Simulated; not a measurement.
# MoS2 (R3m): one cell under locks on the spin (series 2), part 4 of 4

Aim: hold or release the moments of MoS2 (R3m) in several ways at one fixed cell, and compare the energies. Cell and atoms stay fixed.

DFT LDA+U (U_eff = 3 eV on Mo d), plane waves, PAW. Earlier steps stand in the parts before.

## 7. Total moment locked, 3.00 μB per cell

Input file input.yaml:

```yaml
crystal:
  lattice:
    - [1.58149989, -0.91307939, 12.24665642]
    - [-1.58149989, -0.91307939, 12.24665642]
    - [0.0, -3.65231756, 12.24665642]
  atoms:
    - { symbol: Mo, position: [0.0, 0.0, 0.0], spin: 1.5 }
    - { symbol: S, position: [0.7484, 0.7484, 0.6258] }
    - { symbol: S, position: [0.5849, 0.5849, 0.70755] }
    - { symbol: Mo, position: [0.0, 0.0, 0.5], spin: 1.5 }
    - { symbol: S, position: [0.7484, 0.7484, 0.1258] }
    - { symbol: S, position: [0.5849, 0.5849, 0.20755] }
basis:
  ecutwfc: 420
  ecutrho_ratio: 4
kpoints:
  mp_grid: { grid: [7, 7, 7] }
hamiltonian:
  xc: lda
  hubbard:
    sites:
      - { site: 0, l: d, u_eff: 3.0, starting_ns: [{ spin: up, occupation_matrix: s0up }, { spin: down, occupation_matrix: s0down }] }
      - { site: 3, l: d, u_eff: 3.0, starting_ns: [{ spin: up, occupation_matrix: s3up }, { spin: down, occupation_matrix: s3down }] }
    occupation_matrices:
      s0up:
        matrix:
          - [0.97, 0.0, 0.0, 0.0, 0.0]
          - [0.0, 0.02003, 0.0, 0.0, -0.0057]
          - [0.0, 0.0, 0.02, 0.0, 0.0]
          - [0.0, 0.0, 0.0, 0.02, 0.0]
          - [0.0, -0.0057, 0.0, 0.0, 0.96997]
      s0down:
        matrix:
          - [0.02, 0.0, 0.0, 0.0, 0.0]
          - [0.0, 0.02, 0.0, 0.0, 0.0]
          - [0.0, 0.0, 0.02, 0.0, 0.0]
          - [0.0, 0.0, 0.0, 0.02, 0.0]
          - [0.0, 0.0, 0.0, 0.0, 0.02]
      s3up:
        matrix:
          - [0.97, 0.0, 0.0, 0.0, 0.0]
          - [0.0, 0.02003, 0.0, 0.0, -0.0057]
          - [0.0, 0.0, 0.02, 0.0, 0.0]
          - [0.0, 0.0, 0.0, 0.02, 0.0]
          - [0.0, -0.0057, 0.0, 0.0, 0.96997]
      s3down:
        matrix:
          - [0.02, 0.0, 0.0, 0.0, 0.0]
          - [0.0, 0.02, 0.0, 0.0, 0.0]
          - [0.0, 0.0, 0.02, 0.0, 0.0]
          - [0.0, 0.0, 0.0, 0.02, 0.0]
          - [0.0, 0.0, 0.0, 0.0, 0.02]
    ns_hold: { iters: 8 }
scf:
  occupations: { method: gaussian, width: 0.05 }
  lower_state_search: "off"
  max_iter: 150
output:
  forces: true
  stress: true
  eigenvalues: true
  populations: true
  hubbard: { sites: [{ site: 0, l: d }, { site: 3, l: d }] }
magnetization:
  spin_polarized: true
  initial_magnetization: 3.0
  spin_locking: { lock_magnetization: hard }
```

The typed matrices put 0.97 on the chosen orbitals and 0.02 on the others, and are held for 8 cycles. The lock stays on to the end, so the result is a constrained state.

Run with:

```console
$ dft run input.yaml --threads 4 --pin off --max-ram 6144MiB --backend cpu --events-out ev --progress --plain --runs-dir out
```

Output:

```text
Warning: crystal.symmetry: narrowed to the stabiliser of the occupation matrices — unitary ops 12 → 4; lowered by the specified shells (site 0, l: d), (site 3, l: d); largest admitted image defect 4.4e-16, smallest excluded 7.1e-1 — at a splitting's scale: the group the occupation matrices' own texture admits
Warning: output.stress: scf.convergence.dr2_threshold = 1e-7 eV (the SCF's general default) is looser than the 6e-10 eV advised for a printed stress (1e-10 eV for each atom of the cell: 6). What an SCF threshold leaves in a stress goes as its square root, and in the free energy as the threshold itself, and one threshold admits the most on a small cell: of the crystals measured, under no hybrid functional and no lock of the moments, on runs that ended without the residual-converged pass, on stresses that held no estimate of that error, the worst erred by over 100 MPa in a component at 1e-7 eV an atom and by under 5 at 1e-10. Set scf.convergence.dr2_threshold to 6e-10 eV or tighter. The threshold is an SCF's pass mark: one that does not reach it within its budget of iterations ends unconverged, or closes short of it on a stop that the run arms, and scf.convergence.dr2_threshold's page says what that costs each kind of run
Warning: RAYON_NUM_THREADS=4 ignored (pool sized by the plan → 4); use --threads N
basis.fft_grid_basis auto: the FFT boxes are laid along the combinations [[1, 0, -1], [0, 1, -1], [1, 1, -1]] of the cell's own vectors, 3.163, 3.163 and 12.382 Å long. The dense box has 24×24×90 points. Along the cell's own vectors, as sized, it would have 90×90×90, 14.06 times as many. Of the 12 symmetry operations that the crystal satisfies within crystal.symmetry.tolerance (time reversal apart; of a slab, those that keep its plane) the dense box along the cell's own vectors carries 12, and the one as laid loses 8 of those. basis.fft_grid_basis: typed keeps the cell's own vectors: state it where this run's energies or levels are differenced outside the engine with another run's, or held beside a run that keeps those vectors.
Mo: projections on atomic orbitals take those of the free atom [Ar 3d10] 4s2 4p6 4d5 5s1, of charge +0.00 (hamiltonian.pseudopotentials.projection_atoms); the dataset's partial waves leave at most 6.0e-6 of an orbital's norm unspanned inside its sphere
S: projections on atomic orbitals take those of the free atom [Ne] 3s2 3p4, of charge +0.00 (hamiltonian.pseudopotentials.projection_atoms); the dataset's partial waves leave at most 1.6e-7 of an orbital's norm unspanned inside its sphere
Engine: dft, aarch64-unknown-linux-gnu
Pseudopotentials: kind: paw
Pseudopotential: Mo, paw, valence charge 14, recommended cutoff 420 eV (normal), Mo.paw
Pseudopotential: S, paw, valence charge 6, recommended cutoff 420 eV (normal), S.paw
Functional definition: SPW92
  exchange = slater_x
  correlation = pw_c
Crystal: 6 atoms, lattice volume = 106.108 Å³
Basis set: ecut = 420 eV, 2045 PW (Γ), FFT grids on a1−a3, a2−a3, a1+a2−a3
Bands: 34, of which v1, the nominal top of the filled ones, is band 26 counted from 1 (25 counted from 0)
Symmetry: 4 space group operations
k-points: 100 of 343 (time reversal used)
Non-local potential: Mo, projectors of the file, l = 0: 3, l = 1: 2, l = 2: 2, l = 3: 1
Non-local potential: S, projectors of the file, l = 0: 2, l = 1: 2, l = 2: 2
PAW form: soft (Blöchl's): semilocal exchange-correlation on the pseudo side does not see the compensation charge
PAW frozen core: Mo, regenerated for the run's functional, and the local potential with it (the file was generated under x = pbe(κ = 0.804, μ = 0.2195149727645171), c = pbe(β = 0.06672455060314922))
PAW frozen core: S, regenerated for the run's functional, and the local potential with it (the file was generated under x = pbe(κ = 0.804, μ = 0.2195149727645171), c = pbe(β = 0.06672455060314922))
PAW one-centre angular grid: Mo, 590 points (default); XC on 64 Gauss nodes
PAW one-centre angular grid: S, 110 points (default); XC on 64 Gauss nodes
Initial density: superposition of atomic densities (chi_scale 0.1, normalization cell)
Starting moments: Σ|m| = 3 μB on 2 of 6 sites
Initial wavefunctions: pseudopotential atomic-orbital guess
Functional: x = slater, c = lda
SCF iter   1: F=—  HF=-13159.615014 eV  |F-HF|=—  |Δ(HF+E_count)|=         —  Δρ=6.59e-2 (↑6.59e-2 ↓4.45e-2)  dr2=1.73e1  dr2_m=6.13e-1  M=3.000 μB ∫|m|=3.030 μB  β_m=0.30  ethr=3.10e-3  ⟨swp⟩=7.2  Hψ=30883  notcnv=0
preconditioner: auto → Kerker (q_TF=auto, 2.423 Å⁻¹)  [metal: Δε(μ)=0.003 eV  Ē_g=9.191 eV  σ=0.050 eV  W_gap=0.03  n_scr=26 (ndim 8)  ℏωp=21.6 eV  f_vac=0.003  D(μ)=5.79/eV (n_scr^D=60)]
spin=Collinear: Kerker preconditioning applied to the charge; magnetization (m = ρ↑ − ρ↓) channel mixes plain (no charge-response kernel on spin).
SCF iter   2: F=—  HF=-13156.751197 eV  |F-HF|=—  |Δ(HF+E_count)|=    2.86e0  Δρ=3.77e-2 (↑3.77e-2 ↓2.83e-2)  dr2=4.58e0  dr2_m=2.81e-1  M=3.000 μB ∫|m|=3.061 μB  β_m=0.47  ethr=3.10e-3  ⟨swp⟩=3.1  Hψ=14407  notcnv=0  defer=400
SCF iter   3: F=—  HF=-13155.781640 eV  |F-HF|=—  |Δ(HF+E_count)|=   9.70e-1  Δρ=1.01e-2 (↑8.00e-3 ↓1.01e-2)  dr2=2.83e-1  dr2_m=2.48e-2  M=3.000 μB ∫|m|=3.095 μB  β_m=0.74  ethr=3.10e-3  ⟨swp⟩=3.0  Hψ=13321  notcnv=0  defer=403
SCF iter   4: F=—  HF=-13155.756106 eV  |F-HF|=—  |Δ(HF+E_count)|=   2.55e-2  Δρ=3.71e-3 (↑3.71e-3 ↓3.69e-3)  dr2=7.12e-2  dr2_m=1.30e-3  M=3.000 μB ∫|m|=3.100 μB  β_m=0.75  ethr=5.44e-4  ⟨swp⟩=2.9  Hψ=12875  notcnv=0  defer=413
SCF iter   5: F=—  HF=-13155.740094 eV  |F-HF|=—  |Δ(HF+E_count)|=   1.60e-2  Δρ=7.59e-4 (↑6.32e-4 ↓7.59e-4)  dr2=4.31e-3  dr2_m=1.42e-4  M=3.000 μB ∫|m|=3.107 μB  β_m=0.87  ethr=1.37e-4  ⟨swp⟩=2.1  Hψ=10489  notcnv=0  defer=413
SCF iter   6: F=—  HF=-13155.739319 eV  |F-HF|=—  |Δ(HF+E_count)|=   7.75e-4  Δρ=1.71e-4 (↑1.66e-4 ↓1.71e-4)  dr2=5.07e-4  dr2_m=1.59e-6  M=3.000 μB ∫|m|=3.111 μB  β_m=0.94  ethr=8.30e-6  ⟨swp⟩=2.0  Hψ=9127  notcnv=0  defer=413
SCF iter   7: F=—  HF=-13155.739266 eV  |F-HF|=—  |Δ(HF+E_count)|=   5.21e-5  Δρ=1.05e-4 (↑7.90e-5 ↓1.05e-4)  dr2=7.81e-5  dr2_m=8.45e-7  M=3.000 μB ∫|m|=3.112 μB  β_m=0.97  ethr=9.76e-7  ⟨swp⟩=2.0  Hψ=8816  notcnv=0  defer=413
SCF iter   8: F=—  HF=-13155.739257 eV  |F-HF|=—  |Δ(HF+E_count)|=   9.80e-6  Δρ=1.29e-5 (↑1.01e-5 ↓1.29e-5)  dr2=6.62e-7  dr2_m=3.03e-8  M=3.000 μB ∫|m|=3.112 μB  β_m=0.98  ethr=1.50e-7  ⟨swp⟩=2.2  Hψ=8985  notcnv=0  defer=413
SCF iter   9: F=—  HF=-13155.739257 eV  |F-HF|=—  |Δ(HF+E_count)|=   1.12e-7  Δρ=4.34e-6 (↑4.13e-6 ↓4.34e-6)  dr2=1.02e-7  dr2_m=1.01e-9  M=3.000 μB ∫|m|=3.112 μB  β_m=0.98  ethr=1.92e-10  ⟨swp⟩=12.2  Hψ=31683  notcnv=0
Mixer restart at iter 9: flushing history
[... 3 lines left out ...]
SCF iter  13: F=—  HF=-13159.566547 eV  |F-HF|=—  |Δ(HF+E_count)|=   1.39e-1  Δρ=8.78e-3 (↑8.78e-3 ↓8.62e-3)  dr2=7.68e-1  dr2_m=6.46e-3  M=3.000 μB ∫|m|=3.081 μB  β_m=0.31  ethr=1.96e-10  ⟨swp⟩=6.2  Hψ=30556  notcnv=0  defer=460
SCF iter  14: F=—  HF=-13159.504558 eV  |F-HF|=—  |Δ(HF+E_count)|=   6.20e-2  Δρ=3.07e-3 (↑3.07e-3 ↓1.30e-3)  dr2=2.48e-2  dr2_m=1.98e-3  M=3.000 μB ∫|m|=3.103 μB  β_m=0.80  ethr=1.96e-10  ⟨swp⟩=7.2  Hψ=34909  notcnv=0  defer=461
SCF iter  15: F=—  HF=-13159.542589 eV  |F-HF|=—  |Δ(HF+E_count)|=   3.80e-2  Δρ=2.15e-3 (↑2.15e-3 ↓5.13e-4)  dr2=5.15e-3  dr2_m=1.26e-3  M=3.000 μB ∫|m|=3.110 μB  β_m=0.90  ethr=1.96e-10  ⟨swp⟩=6.1  Hψ=29730  notcnv=0  defer=449
SCF iter  16: F=—  HF=-13159.551625 eV  |F-HF|=—  |Δ(HF+E_count)|=   9.04e-3  Δρ=7.43e-4 (↑7.43e-4 ↓5.25e-4)  dr2=7.06e-4  dr2_m=2.41e-4  M=3.000 μB ∫|m|=3.126 μB  β_m=0.95  ethr=1.96e-10  ⟨swp⟩=6.0  Hψ=27803  notcnv=0  defer=449
SCF iter  17: F=—  HF=-13159.552726 eV  |F-HF|=—  |Δ(HF+E_count)|=   1.10e-3  Δρ=1.97e-4 (↑1.97e-4 ↓1.67e-4)  dr2=1.41e-4  dr2_m=1.90e-5  M=3.000 μB ∫|m|=3.135 μB  β_m=0.97  ethr=1.96e-10  ⟨swp⟩=5.0  Hψ=21943  notcnv=0  defer=450
SCF iter  18: F=—  HF=-13159.552814 eV  |F-HF|=—  |Δ(HF+E_count)|=   8.76e-5  Δρ=7.04e-5 (↑7.04e-5 ↓4.59e-5)  dr2=2.79e-5  dr2_m=1.53e-6  M=3.000 μB ∫|m|=3.138 μB  β_m=0.99  ethr=1.96e-10  ⟨swp⟩=4.0  Hψ=19624  notcnv=0  defer=448
SCF iter  19: F=—  HF=-13159.552819 eV  |F-HF|=—  |Δ(HF+E_count)|=   5.06e-6  Δρ=1.59e-5 (↑1.59e-5 ↓1.12e-5)  dr2=6.69e-7  dr2_m=8.80e-8  M=3.000 μB ∫|m|=3.139 μB  β_m=0.99  ethr=1.96e-10  ⟨swp⟩=3.7  Hψ=17799  notcnv=0  defer=448
iter 20 did not close the SCF: its close was put off for a magnetic moment that had not settled (scf_convergence_deferred on its scf_iter line)
SCF iter  20: F=-13159.552820 eV  HF=-13159.552820 eV  |F-HF|=6.52e-9  |Δ(HF+E_count)|=   5.15e-7  Δρ=5.44e-6 (↑3.77e-6 ↓5.44e-6)  dr2=8.78e-8  dr2_m=7.20e-9  M=3.000 μB ∫|m|=3.139 μB  β_m=1.00  ethr=1.92e-10  ⟨swp⟩=8.6  Hψ=30567  notcnv=0
SCF iter  21: F=-13159.552820 eV  HF=-13159.552820 eV  |F-HF|=1.96e-9  |Δ(HF+E_count)|=   5.29e-8  Δρ=1.73e-6 (↑1.33e-6 ↓1.73e-6)  dr2=1.01e-8  dr2_m=5.88e-10  M=3.000 μB ∫|m|=3.139 μB  ethr=1.69e-10  ⟨swp⟩=2.1  Hψ=21733  notcnv=0
WARN: hamiltonian.hubbard: on 2 of 4 specified blocks the occupation matrix of this SCF's result fails the test of the specified filling. At site 0 ↑ (sites count from 0 in the list of atoms of the cell that this SCF solves) the least filled combination of the orbitals specified full has occupation 0.777, and the fullest combination of the orbitals specified empty has occupation 0.659; the filling counts as kept where the first is at least 0.75 and exceeds the second by more than 0.25. The same holds at site 3 ↑. The state of this SCF's result may not hold the specified filling, though these bounds can also misjudge a state that does. This warning does not say which state is lower in energy, or whether the specified filling is a self-consistent state at all; see hamiltonian.hubbard.sites[].starting_ns, Limitations, and scf.initial_density.shell_occupations in the input reference
SCF 1 converged in 21 iterations: F = -13159.552820 eV  dr2 = 1.01e-8
SCF converged after 21 iterations
Stability checked in part: among states of this total moment the steps that led to this state did not find it unstable. No probe was made; neither looks for a lower state of another moment (fixed_total_moment; see scf.lower_state_search)
Magnetization: 3.0000 μB (27.5000 up, 24.5000 down)
Absolute magnetization: 3.1386 μB (∫|ρ↑−ρ↓|, with the PAW one-centre terms)
Spin contamination: 0.0709 ħ² per cell (⟨S²⟩ above its minimum at these occupations)
Per-site moments (μB) at R_I (Å): [(1.0120831875102745, 0.9752095162014326), (0.011209951770151138, 0.9752095162014326), (0.010615625176578056, 0.9753699509158839), (1.0120831875102745, 0.9752095162014326), (0.011209951770151142, 0.9752095162014326), (0.010615625176578486, 0.9753699509158839)]
Free energy (F): -13159.552820 eV
Harris-Foulkes:  -13159.552820 eV  (|F-HF|=1.96e-9)
Internal energy: -13159.544558 eV  (E = F + TS)
E sigma→0 (E₀):  -13159.548689 eV
Entropy (-TS):   -0.008262 eV (-1.377 meV/atom)
Fermi energy:    10.940290 (↑ 11.796091, ↓ 10.084490) eV
--- Per-component energies (eV) ---
  E_band       = -314.294888
  E_kinetic    = 1327.592461
  E_local      = -4084.288632  (includes V_loc(G=0)·N_el)
  E_nonlocal   = 417.140850
  E_hartree    = 1580.554012
  E_xc         = -754.683822
  E_vxc        = -814.538062  (∫ρ·V_xc dr)
  E_hubbard    = 6.476395  (on-site DFT+U / exact-exchange correction)
  E_vhub       = -2.487079  (the Hubbard potential's part of the band-sum identity)
  E_paw        = -8455.779296  (= ΣΔE_a)
  E_vpaw       = -318.827244  (= ΣTr[D̂ρ^β])
  E_aug_tail   = 0.000041  (compensation charges beyond the density's cutoff)
  E_ewald      = -3198.114990
  E_core_change = 1.558423  (= ΣΔE_core)
  E_smearing   = -0.008262  (= −TS)
  E_closure    = 0.000000  (closes the sum)
  Σ components = -13159.552820   (vs F -13159.552820, Δ=0.00e0)
--- Specified on-site occupations, and those of the state reported ---
  electrons in the specified blocks: 4.2000 specified, 10.2932 found
  site 3 (l=d) ↑: largest change of an orbital's occupation 0.6430; electrons 2.0000 specified, 3.2808 found; spectral distance 0.9411
  site 0 (l=d) ↑: largest change of an orbital's occupation 0.6430; electrons 2.0000 specified, 3.2808 found; spectral distance 0.9411
  site 0 (l=d) ↓: largest change of an orbital's occupation 0.4284; electrons 0.1000 specified, 1.8658 found; spectral distance 0.8050
  site 3 (l=d) ↓: largest change of an orbital's occupation 0.4284; electrons 0.1000 specified, 1.8658 found; spectral distance 0.8050
--- Forces (eV/Å), atoms counted from 1 ---
  atom   1  Mo     0.00000000    -0.38996117     0.01915825
  atom   2  S      0.00000000     0.19508734     1.09581979
  atom   3  S      0.00000000     0.19489138    -1.11496524
  atom   4  Mo     0.00000000    -0.38996117     0.01915825
  atom   5  S      0.00000000     0.19508734     1.09581979
  atom   6  S      0.00000000     0.19489138    -1.11496524
  max |Σ_I F_I| component: 3.51e-5 eV/Å
--- Stress (GPa, compression-positive) ---
       10.544717       0.000000       0.000000
        0.000000      13.839692       0.091518
        0.000000       0.091518       7.835744
  P = ⅓ Tr σ = 10.7401 GPa (107.401 kbar)
--- Band table (eV; the first three rows and the last of 200) ---
  k-point 0 ↑: bands = ["-50.6693", "-50.6686", "-24.9602", "-24.9601", "-24.7403", "-24.7403", "-24.7348", "-24.7348", "-4.3545", "-4.1380", "-2.8593", "-2.4620", "3.2231", "3.9983", "6.3384", "6.3465", "6.6151", "6.6200", "7.4356", "8.2467", "8.2693", "8.2707", "8.2936", "8.9068", "9.6862", "10.2360", "12.8306", "12.8393", "12.9087", "12.9229", "12.9746", "13.0774", "13.0913", "13.1989"]
  k-point 1 ↑: bands = ["-50.6594", "-50.6590", "-24.9440", "-24.9439", "-24.8183", "-24.8182", "-24.7591", "-24.7591", "-4.0423", "-3.8314", "-2.7309", "-2.3752", "3.5943", "4.3465", "6.0841", "6.0956", "6.7187", "6.7209", "6.7280", "7.4480", "7.8139", "7.8349", "8.6595", "8.8494", "9.6866", "9.8205", "12.2822", "12.5741", "12.6107", "12.6747", "12.7420", "12.8045", "13.3554", "13.4429"]
  k-point 2 ↑: bands = ["-50.6399", "-50.6399", "-24.9999", "-24.9998", "-24.9074", "-24.9074", "-24.8007", "-24.8007", "-3.2606", "-3.0843", "-2.4087", "-2.1663", "4.0641", "4.4935", "5.6194", "5.7122", "5.8494", "6.2139", "7.0809", "7.0956", "7.6968", "7.7097", "8.3580", "8.3802", "8.6257", "9.1319", "11.5315", "11.8801", "11.9312", "12.3617", "13.1266", "13.6236", "14.1690", "14.2525"]
  k-point 99 ↓: bands = ["-49.8480", "-49.8480", "-24.1325", "-24.1325", "-23.9911", "-23.9911", "-23.8281", "-23.8281", "-3.8419", "-3.8268", "-2.4797", "-2.4546", "4.8143", "4.8855", "7.0882", "7.1213", "7.4996", "7.5424", "8.0093", "8.0298", "8.2250", "8.2588", "9.1916", "9.1961", "11.0599", "11.0681", "13.0433", "13.0449", "13.4002", "13.4529", "13.5535", "13.5793", "13.7499", "13.8042"]
Occupation matrices written to <dir>
--- Löwdin populations: 6 sites ---
  site symbol       q [e]    m [muB]
     0     Mo     13.6570     1.4375
     1      S      6.0650     0.0187
     2      S      6.0687     0.0170
     3     Mo     13.6570     1.4375
     4      S      6.0650     0.0187
     5      S      6.0687     0.0170
  spilling = 0.008048 (of n_electrons = 52.000000)
--- Occupation matrices: 2 shells (run DFT+U table (all-electron-ortho-atomic); ε = 4.80e-3) ---
  Mo0 d_4D: site group C3v (3m)
  Mo0 d_4D up     Tr n = 3.2808  λ = 0.492 0.494 0.645 0.777 0.872  [2× xz 0.50 E(1.00) | x2-y2 0.94 E(0.94) | xy 1.00 E(1.00) | z2 0.94 A1(0.94)]
  Mo0 d_4D dn     Tr n = 1.8658  λ = 0.266 0.328 0.377 0.446 0.448  [z2 0.87 A1(0.87) | xy 1.00 E(1.00) | x2-y2 0.87 E(0.87) | 2× xz 0.50 E(1.00)]
  specified occupation → Mo0 d_4D up: matrix, ‖Δ‖_F = 0.9551, Tr Δ = -1.2808, displaced = 0.9493, d_λ = 0.9411; orbital distance = 0.3510
  specified occupation → Mo0 d_4D dn: matrix, ‖Δ‖_F = 0.8050, Tr Δ = -1.7658, displaced = 0.8829, d_λ = 0.8050; orbital distance = 0.0000
  Mo3 d_4D: site group C3v (3m)
  Mo3 d_4D up     Tr n = 3.2808  λ = 0.492 0.494 0.645 0.777 0.872  [2× xz 0.50 E(1.00) | x2-y2 0.94 E(0.94) | xy 1.00 E(1.00) | z2 0.94 A1(0.94)]
  Mo3 d_4D dn     Tr n = 1.8658  λ = 0.266 0.328 0.377 0.446 0.448  [z2 0.87 A1(0.87) | xy 1.00 E(1.00) | x2-y2 0.87 E(0.87) | 2× xz 0.50 E(1.00)]
  specified occupation → Mo3 d_4D up: matrix, ‖Δ‖_F = 0.9551, Tr Δ = -1.2808, displaced = 0.9493, d_λ = 0.9411; orbital distance = 0.3510
  specified occupation → Mo3 d_4D dn: matrix, ‖Δ‖_F = 0.8050, Tr Δ = -1.7658, displaced = 0.8829, d_λ = 0.8050; orbital distance = 0.0000
  Tr n, λ and their labels are of the run-group-symmetrised matrices; stabiliser: 4 of 24 elements of G0×{1,Θ} (closed), max defect 7.5e-16 at τ = 1.0e-3
```

Wall time 51 s (4 threads of Arm Neoverse V2, shared host); peak memory 0.86 GiB.

Result: no gap, pressure 10.7 GPa, moments in spheres Mo 1.01 μB, largest force component 1.11 eV/Å, 4 symmetry operations imposed. The program reports that the typed filling wasn't kept.

How the shells are filled (orbitals counted by the eigenvalues of the occupation matrices):

| shell | channel | electrons | over 0.8 | 0.2 to 0.8 | under 0.2 |
| --- | --- | --- | --- | --- | --- |
| Mo 4d (atom 1) | up | 3.28 | 1 | 4 | 0 |
| Mo 4d (atom 1) | down | 1.87 | 0 | 5 | 0 |

## 8. All runs side by side

What follows sums up all 4 parts.

Energies count from the lowest free state and have the smearing extrapolated to zero; for held moments they are taken at the target, with the constraint's term.

| start | energy (meV/atom) | gap (eV) | pressure (GPa) | largest moment (μB) | SCF cycles | time |
| --- | --- | --- | --- | --- | --- | --- |
| antiferromagnetic start, free | 0.0 | 0.84 | 1.3 | 0.00 | 21 | 24 s |
| ferromagnetic start, free, natural orbitals of the symmetric run filled by rank (earlier series) | 0.0 | 0.84 | 1.3 | 0.00 | 23 | 53 s |
| antiferromagnetic directions held [held] | 0.0 | 0.84 | 1.3 | 0.00 | 24 | 48 s |
| total moment locked at zero, no site moments, 0.00 μB per cell [held] | 0.0 | 0.84 | 1.3 | 0.00 | 9 | 4.3 s |
| antiferromagnetic site moments held at first, then free | 0.0 | 0.84 | 1.3 | 0.00 | 27 | 49 s |
| total moment locked, 3.00 μB per cell [held] | 449.9 | metal | 10.7 | 1.01 | 21 | 51 s |
| ferrimagnetic site moments held [held] | 535.6 | metal | 14.1 | 1.99 | 39 | 23 s |

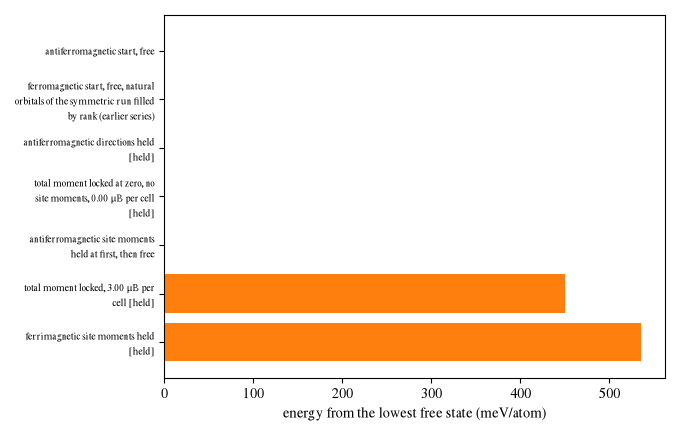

Energy of each end state; held states orange.

The 3 free runs end within about 1 meV/atom of each other. The lock of «antiferromagnetic directions held» costs nothing: that run ends at the energy of the lowest free state, with its moments gone, so the lock held nothing. The lowest state found need not be the ground state, and the geometry wasn't relaxed for any of them.
